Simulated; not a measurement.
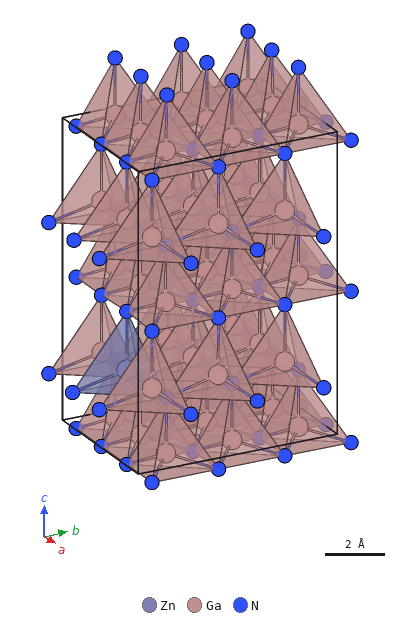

**Figure 1.** The structure as given in the input (polyhedral view of the cell of the calculation, seen slightly off an axis; polyhedra are completed across the faces of the cell).

## Single-point calculation of ZnGa35N36 (part 1 of 2)

The run: single-point calculation of ZnGa35N36 (defect cell, 72 atoms in the cell). Method and program: DFT, PBE, plane waves, PAW, spin-polarised.

The structure derives from a Materials Project entry.

### Input
```yaml
crystal:
  lattice:
    - [-4.8275562052, -8.3615726238, 0.0]
    - [9.6551124103, 0.0, 0.0]
    - [0.0, 0.0, 10.4863367579]
  atoms:
    - { symbol: Zn, position: [0.5557763437, 0.1114895283, 0.2508817985], spin: 0.2 }
    - { symbol: Ga, position: [0.5557394394, 0.1114284241, 0.7491982639] }
    - { symbol: Ga, position: [0.5551906926, 0.4434729155, 0.2495112078] }
    - { symbol: Ga, position: [0.5557404187, 0.4448925797, 0.7494774286] }
    - { symbol: Ga, position: [0.2237149095, 0.1119861826, 0.2494946574] }
    - { symbol: Ga, position: [0.2222820949, 0.1114351822, 0.7494740297] }
    - { symbol: Ga, position: [0.5552179595, 0.7789047509, 0.2495318528] }
    - { symbol: Ga, position: [0.5557422647, 0.7779937605, 0.7494673958] }
    - { symbol: Ga, position: [0.2224112534, 0.4447895381, 0.249201565] }
    - { symbol: Ga, position: [0.2224106448, 0.4447832417, 0.7495012932] }
    - { symbol: Ga, position: [0.8883059791, 0.1119802606, 0.2495022268] }
    - { symbol: Ga, position: [0.8891955559, 0.1114288205, 0.7494703915] }
    - { symbol: Ga, position: [0.2237224848, 0.778913818, 0.2495316157] }
    - { symbol: Ga, position: [0.2223014829, 0.7779946429, 0.7494539951] }
    - { symbol: Ga, position: [0.8882985058, 0.4434707108, 0.2495167103] }
    - { symbol: Ga, position: [0.8892038817, 0.4448961578, 0.7494780668] }
    - { symbol: Ga, position: [0.8890601768, 0.7780931104, 0.2495640159] }
    - { symbol: Ga, position: [0.889066732, 0.778097165, 0.7493575255] }
    - { symbol: Ga, position: [0.4453111727, 0.8905725214, 0.4998439452] }
    - { symbol: Ga, position: [0.4445173678, 0.8889884414, 1.00019206] }
    - { symbol: Ga, position: [0.4452973098, 0.2218590409, 0.4998542866] }
    - { symbol: Ga, position: [0.4445023189, 0.2226555185, 1.0001981282] }
    - { symbol: Ga, position: [0.1115616161, 0.8893417203, 0.4992844727] }
    - { symbol: Ga, position: [0.1113756838, 0.8892487495, 0.9995111228] }
    - { symbol: Ga, position: [0.44468016, 0.555909616, 0.4993103862] }
    - { symbol: Ga, position: [0.4448295845, 0.5559967823, 0.9997873391] }
    - { symbol: Ga, position: [0.1112705636, 0.222501977, 0.4992932356] }
    - { symbol: Ga, position: [0.1111948811, 0.2223547302, 0.9997763143] }
    - { symbol: Ga, position: [0.7778205686, 0.8893455981, 0.4992774234] }
    - { symbol: Ga, position: [0.777911605, 0.889251356, 0.9995184804] }
    - { symbol: Ga, position: [0.1112701643, 0.5559136819, 0.4993096485] }
    - { symbol: Ga, position: [0.1112067464, 0.5560024139, 0.9997848619] }
    - { symbol: Ga, position: [0.7766220873, 0.2218665747, 0.4998571186] }
    - { symbol: Ga, position: [0.7782064087, 0.2226654921, 1.0001861835] }
    - { symbol: Ga, position: [0.7778149495, 0.5555824861, 0.4992863012] }
    - { symbol: Ga, position: [0.7779160936, 0.5557885438, 0.9995221778] }
    - { symbol: "N", position: [0.5557481496, 0.1114480626, 0.4439563454], spin: 0.2 }
    - { symbol: "N", position: [0.5557480819, 0.1114440694, 0.9376744447] }
    - { symbol: "N", position: [0.5556538164, 0.4447013811, 0.4379571054] }
    - { symbol: "N", position: [0.5560584665, 0.4452910731, 0.9374954242] }
    - { symbol: "N", position: [0.2224635779, 0.1115068916, 0.4379430793] }
    - { symbol: "N", position: [0.2218774815, 0.1111085566, 0.9374866946] }
    - { symbol: "N", position: [0.5556580904, 0.7780901901, 0.4379656342] }
    - { symbol: "N", position: [0.556066889, 0.7779172065, 0.9374808417] }
    - { symbol: "N", position: [0.2224036553, 0.4447781366, 0.4376483825] }
    - { symbol: "N", position: [0.2224033992, 0.4447761717, 0.9380090745] }
    - { symbol: "N", position: [0.8890882395, 0.1115128339, 0.4379470145] }
    - { symbol: "N", position: [0.8892705692, 0.1111075132, 0.937486741] }
    - { symbol: "N", position: [0.2224711279, 0.7780992166, 0.4379689199] }
    - { symbol: "N", position: [0.2218951927, 0.7779202852, 0.9374736959] }
    - { symbol: "N", position: [0.8890899726, 0.4447060417, 0.4379519276] }
    - { symbol: "N", position: [0.8892786949, 0.4452942458, 0.9374935613] }
    - { symbol: "N", position: [0.8890627326, 0.7780865389, 0.4378157205] }
    - { symbol: "N", position: [0.8890664698, 0.7780950808, 0.937857179] }
    - { symbol: "N", position: [0.4413574332, 0.8826705888, 0.1856400502], spin: 0.2 }
    - { symbol: "N", position: [0.4442457563, 0.8884392114, 0.6888090598] }
    - { symbol: "N", position: [0.4413419895, 0.2258346431, 0.1856288891], spin: 0.2 }
    - { symbol: "N", position: [0.4442347214, 0.2229282393, 0.6888188687] }
    - { symbol: "N", position: [0.1112655251, 0.8892104903, 0.1879556882] }
    - { symbol: "N", position: [0.1112069704, 0.8891706387, 0.6876677512] }
    - { symbol: "N", position: [0.4448677111, 0.5560223982, 0.1880209823] }
    - { symbol: "N", position: [0.4445226165, 0.5558348335, 0.6877046988] }
    - { symbol: "N", position: [0.1111816669, 0.2223324288, 0.1880088654] }
    - { symbol: "N", position: [0.1113537621, 0.2226643982, 0.6876932488] }
    - { symbol: "N", position: [0.7779764639, 0.8892084997, 0.1879578914] }
    - { symbol: "N", position: [0.7780050173, 0.8891671565, 0.6876588315] }
    - { symbol: "N", position: [0.1111874398, 0.5560187041, 0.1880186828] }
    - { symbol: "N", position: [0.1113557272, 0.5558352017, 0.6877022246] }
    - { symbol: "N", position: [0.7845503966, 0.225845407, 0.1856198041], spin: 0.2 }
    - { symbol: "N", position: [0.7787477816, 0.222934832, 0.6888170664] }
    - { symbol: "N", position: [0.7779608607, 0.5558891, 0.1879658212] }
    - { symbol: "N", position: [0.7780010039, 0.5559517459, 0.6876647146] }
  host:
    lattice:
      - [3.2183708034, 0.0, 0.0]
      - [-1.6091854017, 2.7871908746, 0.0]
      - [0.0, 0.0, 5.243168379]
    atoms:
      - { symbol: Ga, position: [0.6666666667, 0.3333333333, 0.4991348589] }
      - { symbol: Ga, position: [0.3333333333, 0.6666666667, 0.9991348589] }
      - { symbol: "N", position: [0.6666666667, 0.3333333333, 0.8758651411] }
      - { symbol: "N", position: [0.3333333333, 0.6666666667, 0.3758651411] }
basis:
  ecutwfc: 420
  xc_grid: 2
kpoints:
  mp_grid: { grid: [2, 2, 2], shift: [0.0, 0.0, 0.0] }
hamiltonian:
  xc: pbe
scf:
  occupations: { method: gaussian, width: 0.01 }
  algorithm: density_mixing
output:
  forces: true
  eigenvalues: true
magnetization:
  spin_polarized: true
```

Launch command:
```bash
dft run input.yaml --threads 8 --pin off --max-ram 20480MiB --backend cpu --events-out ev --progress --plain --runs-dir out
```

### Log
```
Engine: dft, x86_64-unknown-linux-gnu
Pseudopotentials: kind: paw
Pseudopotential: Zn, paw, valence charge 12, recommended cutoff 420 eV (normal), Zn.paw
Pseudopotential: Ga, paw, valence charge 13, recommended cutoff 420 eV (normal), Ga.paw
Pseudopotential: N, paw, valence charge 5, recommended cutoff 420 eV (normal), N.paw
Functional definition: PBE
  parameter kappa = 0.804
  parameter beta = 0.06672455060314922
  exchange = pbe_x(kappa = kappa, mu = beta*pi^2/3)
  correlation = pbe_c(beta = beta)
Crystal: 72 atoms, lattice volume = 846.582 Å³
Basis set: ecut = 420 eV, 16529 PW (Γ), exchange–correlation on 144×144×144 points (8 copies of the dense FFT grid, shifted against one another)
Bands: 396, of which v1, the nominal top of the filled ones, is band 324 counted from 1 (323 counted from 0)
Symmetry: 1 space group operations
Space group: P1 (ITA 1), of the structure as read, at distance tolerance 9.5e-5 Å
Magnetic group: BNS 1.1 (UNI 1), of the structure as read, at distance tolerance 9.5e-5 Å
k-points: 8
Non-local potential: Zn, projectors of the file, l = 0: 2, l = 1: 2, l = 2: 3, l = 3: 1
Non-local potential: Ga, projectors of the file, l = 0: 2, l = 1: 2, l = 2: 3, l = 3: 1
Non-local potential: N, projectors of the file, l = 0: 2, l = 1: 2, l = 2: 1
PAW form: soft (Blöchl's): semilocal exchange-correlation on the pseudo side does not see the compensation charge
PAW one-centre angular grid: Zn, 590 points (default); XC on 64 Gauss nodes
PAW one-centre angular grid: Ga, 590 points (default); XC on 64 Gauss nodes
PAW one-centre angular grid: N, 110 points (default); XC on 64 Gauss nodes
Initial density: superposition of atomic densities (chi_scale 0.1, normalization cell, long waves kept (reshape's long-wave potential 0.09 eV rms))
Starting moments: Σ|m| = 1 μB on 5 of 72 sites
Initial wavefunctions: pseudopotential atomic-orbital guess
Functional: x = pbe(κ = 0.804, μ = 0.2195149727645171), c = pbe(β = 0.06672455060314922)
SCF iter   1: F=—  HF=-149600.759403 eV  |F-HF|=—  |Δ(HF+E_count)|=         —  Δρ=5.08e-2 (↑4.95e-2 ↓5.08e-2)  dr2=8.20e1  dr2_m=1.02e-1  M=0.266 μB ∫|m|=0.437 μB  β_m=0.30  ethr=3.10e-3  ⟨swp⟩=5.6  Hψ=20795  notcnv=0  defer=122
preconditioner: auto → Resta (q_TF=auto, 2.609 Å⁻¹)  ε∞=4.9  [insulator: Δε(μ)=0.025 eV  Ē_g=16.540 eV  σ=0.010 eV  W_gap=0.92  n_scr=242 (ndim 8)  ℏωp=32.5 eV  f_vac=0.000  D(μ)=4.82/eV (n_scr^D=20)  ε∞_Penn≈4.9]
spin=Collinear: Resta preconditioning applied to the charge; magnetization (m = ρ↑ − ρ↓) channel mixes plain (no charge-response kernel on spin).
SCF iter   2: F=—  HF=-149584.455611 eV  |F-HF|=—  |Δ(HF+E_count)|=    1.63e1  Δρ=2.92e-2 (↑2.86e-2 ↓2.92e-2)  dr2=2.43e1  dr2_m=5.26e-2  M=0.271 μB ∫|m|=0.403 μB  β_m=0.30  ethr=3.10e-3  ⟨swp⟩=2.0  Hψ=8819  notcnv=0  defer=1081
SCF iter   3: F=—  HF=-149579.011636 eV  |F-HF|=—  |Δ(HF+E_count)|=    5.44e0  Δρ=1.39e-2 (↑1.39e-2 ↓1.36e-2)  dr2=3.30e0  dr2_m=2.98e-2  M=0.253 μB ∫|m|=0.360 μB  β_m=0.30  ethr=3.10e-3  ⟨swp⟩=2.0  Hψ=10454  notcnv=0  defer=1081
SCF iter   4: F=—  HF=-149578.573629 eV  |F-HF|=—  |Δ(HF+E_count)|=   4.38e-1  Δρ=2.99e-3 (↑2.90e-3 ↓2.99e-3)  dr2=1.54e-1  dr2_m=1.61e-2  M=0.250 μB ∫|m|=0.336 μB  β_m=0.30  ethr=5.10e-4  ⟨swp⟩=2.4  Hψ=7392  notcnv=0  defer=1078
SCF iter   5: F=—  HF=-149578.624827 eV  |F-HF|=—  |Δ(HF+E_count)|=   5.12e-2  Δρ=2.45e-3 (↑2.45e-3 ↓2.36e-3)  dr2=7.63e-2  dr2_m=8.92e-3  M=0.250 μB ∫|m|=0.323 μB  β_m=0.30  ethr=2.38e-5  ⟨swp⟩=2.0  Hψ=6800  notcnv=0  defer=1078
SCF iter   6: F=—  HF=-149578.687650 eV  |F-HF|=—  |Δ(HF+E_count)|=   6.28e-2  Δρ=9.61e-4 (↑9.47e-4 ↓9.61e-4)  dr2=8.11e-3  dr2_m=4.76e-3  M=0.250 μB ∫|m|=0.319 μB  β_m=0.30  ethr=1.18e-5  ⟨swp⟩=2.6  Hψ=10100  notcnv=0  defer=1078
SCF iter   7: F=—  HF=-149578.692436 eV  |F-HF|=—  |Δ(HF+E_count)|=   4.79e-3  Δρ=6.49e-4 (↑6.49e-4 ↓6.44e-4)  dr2=1.08e-3  dr2_m=2.84e-3  M=0.249 μB ∫|m|=0.309 μB  β_m=0.30  ethr=1.25e-6  ⟨swp⟩=2.0  Hψ=10507  notcnv=0  defer=1078
Mixer restart at iter 7: flushing history
spin-set hold released at iteration 7 (site moments contracting): the magnetisation degrees of freedom join the quasi-Newton model from the next iteration; the mixer history was flushed
SCF iter   8: F=—  HF=-149578.693705 eV  |F-HF|=—  |Δ(HF+E_count)|=   1.27e-3  Δρ=5.09e-4 (↑4.88e-4 ↓5.09e-4)  dr2=6.82e-4  dr2_m=1.68e-3  M=0.248 μB ∫|m|=0.303 μB  β_m=0.65  ethr=1.67e-7  ⟨swp⟩=2.0  Hψ=9882  notcnv=0  defer=1078
SCF iter   9: F=—  HF=-149578.696189 eV  |F-HF|=—  |Δ(HF+E_count)|=   2.48e-3  Δρ=1.61e-4 (↑1.61e-4 ↓1.26e-4)  dr2=1.91e-4  dr2_m=1.03e-4  M=0.237 μB ∫|m|=0.279 μB  β_m=0.61  ethr=1.05e-7  ⟨swp⟩=2.0  Hψ=10508  notcnv=0  defer=1078
SCF iter  10: F=—  HF=-149578.696271 eV  |F-HF|=—  |Δ(HF+E_count)|=   8.21e-5  Δρ=5.97e-5 (↑4.49e-5 ↓5.97e-5)  dr2=3.22e-5  dr2_m=1.45e-5  M=0.233 μB ∫|m|=0.272 μB  β_m=0.72  ethr=2.96e-8  ⟨swp⟩=2.0  Hψ=10438  notcnv=0  defer=1078
SCF iter  11: F=—  HF=-149578.695185 eV  |F-HF|=—  |Δ(HF+E_count)|=   1.09e-3  Δρ=6.08e-5 (↑6.08e-5 ↓3.27e-5)  dr2=7.74e-5  dr2_m=5.90e-6  M=0.228 μB ∫|m|=0.265 μB  β_m=0.72  ethr=4.98e-9  ⟨swp⟩=2.2  Hψ=10969  notcnv=0  defer=1078
SCF iter  12: F=—  HF=-149578.695184 eV  |F-HF|=—  |Δ(HF+E_count)|=   1.56e-6  Δρ=2.10e-5 (↑2.10e-5 ↓1.69e-5)  dr2=1.68e-5  dr2_m=3.47e-7  M=0.230 μB ∫|m|=0.265 μB  β_m=0.64  ethr=4.98e-9  ⟨swp⟩=2.0  Hψ=10135  notcnv=0  defer=1078
SCF iter  13: F=—  HF=-149578.695183 eV  |F-HF|=—  |Δ(HF+E_count)|=   1.07e-6  Δρ=5.82e-6 (↑5.82e-6 ↓4.43e-6)  dr2=4.41e-7  dr2_m=7.26e-8  M=0.229 μB ∫|m|=0.264 μB  β_m=0.66  ethr=2.60e-9  ⟨swp⟩=2.0  Hψ=7684  notcnv=0  defer=1078
SCF iter  14: F=—  HF=-149578.695183 eV  |F-HF|=—  |Δ(HF+E_count)|=   9.28e-8  Δρ=2.78e-6 (↑2.40e-6 ↓2.78e-6)  dr2=1.51e-7  dr2_m=1.55e-8  M=0.229 μB ∫|m|=0.263 μB  β_m=0.68  ethr=1.55e-11  ⟨swp⟩=11.6  Hψ=30719  notcnv=0
SCF iter  15: F=—  HF=-149578.695183 eV  |F-HF|=—  |Δ(HF+E_count)|=   2.40e-8  Δρ=8.65e-7 (↑8.65e-7 ↓8.59e-7)  dr2=1.38e-8  dr2_m=3.35e-9  M=0.229 μB ∫|m|=0.263 μB  β_m=0.84  ethr=1.55e-11  ⟨swp⟩=3.8  Hψ=14863  notcnv=0
SCF iter  16: F=-149578.695183 eV  HF=-149578.695183 eV  |F-HF|=5.24e-10  |Δ(HF+E_count)|=   5.50e-9  Δρ=3.70e-7 (↑3.07e-7 ↓3.70e-7)  dr2=1.81e-9  dr2_m=5.11e-10  M=0.229 μB ∫|m|=0.263 μB  ethr=2.13e-12  ⟨swp⟩=3.0  Hψ=11796  notcnv=0
SCF 1 converged in 16 iterations: F = -149578.695183 eV  dr2 = 1.81e-9
  greatest PAW one-centre occupation: 0.995 electrons in one spin orbital (limit 2), on the Ga atom at site 20 (counted from 0), in its partial waves of l = 2
```

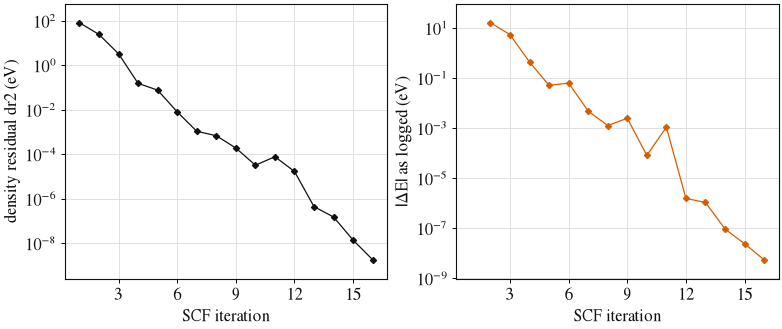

**Figure 2.** Convergence of the self-consistent field: density residual dr2 and size of the energy change against the SCF iteration. The residual comes down, with one marked jump up, by a factor of about 2.5, at step 11.

```
SCF converged after 16 iterations
Magnetization: 0.2285 μB (323.6143 up, 323.3857 down)
Absolute magnetization: 0.2641 μB (∫|ρ↑−ρ↓|, with the PAW one-centre terms)
Spin contamination: 0.0042 ħ² per cell (⟨S²⟩ above its minimum at these occupations)
Per-site moments (μB) at R_I (Å): [(0.010601003577534325, 0.835165959020901), (-1.7281837178256135e-5, 0.8122722494134523), (0.0005398710915990156, 0.8001626438608515), (2.2678097955194515e-5, 0.80930557679164), (0.0005435522496937294, 0.80010224018796), (2.2734150152811774e-5, 0.8092625205215325), (0.0005407112684311067, 0.8001400560095348), (2.2652794804467032e-5, 0.8092322579992635), (0.0001940798069751099, 0.8116341357438451), (2.661457511928797e-6, 0.8113799541172039), (0.0005437893984307289, 0.8001085528896094), (2.2715150738415435e-5, 0.8092638553283392), (0.0005382279390176227, 0.8001688162502547), (2.2605617240178007e-5, 0.8092210366167817), (0.0005379092441611162, 0.8001459741619604), (2.2630807584448918e-5, 0.8092991739930716), (0.00020561252083224578, 0.8114058148070239), (7.3437978239574015e-6, 0.8113178824465159), (0.00024614420258624076, 0.7992690869788751), (0.00020961331861303324, 0.8024723322940311), (0.0002483900600572741, 0.7992375069224492), (0.00021137532594799654, 0.802399860216904), (6.845770225913433e-5, 0.8108406807758735), (6.322901773158645e-5, 0.8108790931840353), (7.8074255092314e-5, 0.8109749363174764), (6.596981543191767e-5, 0.811499869126655), (7.85032251374105e-5, 0.810982697711172), (6.62283099933489e-5, 0.8114882509322603), (6.839915501366093e-5, 0.8108694838198814), (6.325177175716305e-5, 0.8108688532788088), (7.781452962104702e-5, 0.8109854011176157), (6.589070069171825e-5, 0.8114982355541122), (0.0002475042364837799, 0.7992810558410792), (0.00021071544394460787, 0.8024126516186831), (6.845709037838533e-5, 0.810865645505119), (6.315583613841736e-5, 0.8108954571844964), (0.008399949505024358, 0.7992375069224492), (0.0049514037933509, 0.8135436665037151), (0.0021763384668859686, 0.810889821714652), (0.0028414551243813434, 0.8108954571844964), (0.00218592578809968, 0.8109201761970537), (0.002855240919107831, 0.8108991974828071), (0.0021808290629096324, 0.8108694838198814), (0.0028467669151816086, 0.8108688532788088), (0.0012703138254043875, 0.811711874425006), (0.0012801192474972455, 0.8123591424257438), (0.0021870550148166325, 0.8109113714179025), (0.0028573216199759806, 0.8108978051210939), (0.0021757236021287853, 0.8108406807758735), (0.0028374627931894592, 0.8108790931840353), (0.002172795738629523, 0.810865645505119), (0.0028332336730046153, 0.8108957783487328), (0.0016993348582200964, 0.8121854363006596), (0.001749226978127585, 0.8118324742193261), (0.02489692055944843, 0.8001400560095348), (0.0007801828199462372, 0.8092210366167817), (0.025121506064482012, 0.80010224018796), (0.0007813367349661295, 0.8092625205215325), (0.005419928038489724, 0.8114292931224986), (0.0003647428740440995, 0.8113329826979634), (0.01165847082707127, 0.8116422334145271), (0.0002787684646656854, 0.8113930177352688), (0.011730167149584117, 0.8116614490770787), (0.000278918007147241, 0.8114317140202021), (0.005412749753961458, 0.8114058148070239), (0.0003644395060228555, 0.8113178824465159), (0.011616127340462318, 0.8116341357438451), (0.00027867206905583786, 0.8113799541172039), (0.02502382119729677, 0.8001085528896094), (0.0007807044230021631, 0.8092638553283392), (0.005424410585253285, 0.8114105380570209), (0.00036461638418030064, 0.8113541780844994)]
Free energy (F): -149578.695183 eV
Harris-Foulkes:  -149578.695183 eV  (|F-HF|=5.24e-10)
Internal energy: -149578.694132 eV  (E = F + TS)
E sigma→0 (E₀):  -149578.694657 eV
Entropy (-TS):   -0.001051 eV (-0.015 meV/atom)
Fermi energy:    9.245055 eV
--- Per-component energies (eV) ---
  E_band       = -384.862214
  E_kinetic    = 8872.344920
  E_local      = -70984.981752  (includes V_loc(G=0)·N_el)
  E_nonlocal   = 17261.322774
  E_hartree    = 32500.639249
  E_xc         = -4690.701713
  E_vxc        = -4803.969048  (∫ρ·V_xc dr)
  E_paw        = -76169.466019  (= ΣΔE_a)
  E_vpaw       = -15730.856298  (= ΣTr[D̂ρ^β])
  E_aug_tail   = 0.002432  (compensation charges beyond the density's cutoff)
  E_ewald      = -56367.854023
  E_smearing   = -0.001051  (= −TS)
  E_closure    = 0.000000  (closes the sum)
  Σ components = -149578.695183   (vs F -149578.695183, Δ=0.00e0)
```

Cost: the run behind this (72 atoms in its input) took 2.8 min on 8 threads of Intel Xeon at 2.5 GHz (Skylake/Cascade Lake), with a peak memory of 12 GiB. The machine was shared, and the program was a development build.
